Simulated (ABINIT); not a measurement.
# Electron bands of KI

KI in the cubic space group Pm3̄m, a = 4.291 Å. The plot shows bands calculated in ABINIT with the LDA functional (a plane-wave cutoff of 871 eV). Dots are the computed points. Zero is the top of the valence band.

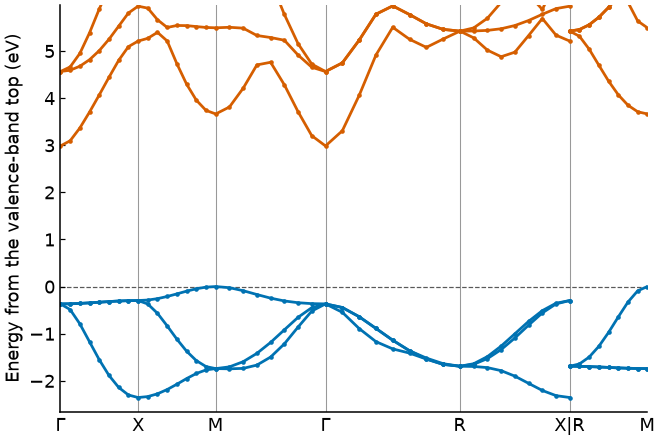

## Exercises

1. Where on the path is the highest filled state?
2. Where is the bottom of the conduction band?
3. Is the gap on this path direct, and how large is it?

## Answers

1. At M.
2. At Γ.
3. Indirect, 2.98 eV; the smallest vertical gap is 3.35 eV.

LDA as a rule gives too small a gap, so the measured one is probably larger. The run leaves out spin–orbit coupling, which for I splits and shifts bands noticeably. This is not the usual form of KI, which has the space group Fm3̄m.

Wall times in the study that this comes from, which may hold more runs than are used here (ABINIT, LDA, KI, 2 atoms, cutoff 32 Ha), all on 1 thread of Arm Neoverse V2, shared host:

| run | k-mesh | wall time |
| --- | --- | --- |
| SCF | 6×6×6 | 27 s |
| bands | – | 59 s |

Each time is that of one step. Some steps read the files of earlier runs, which need not all be listed here.
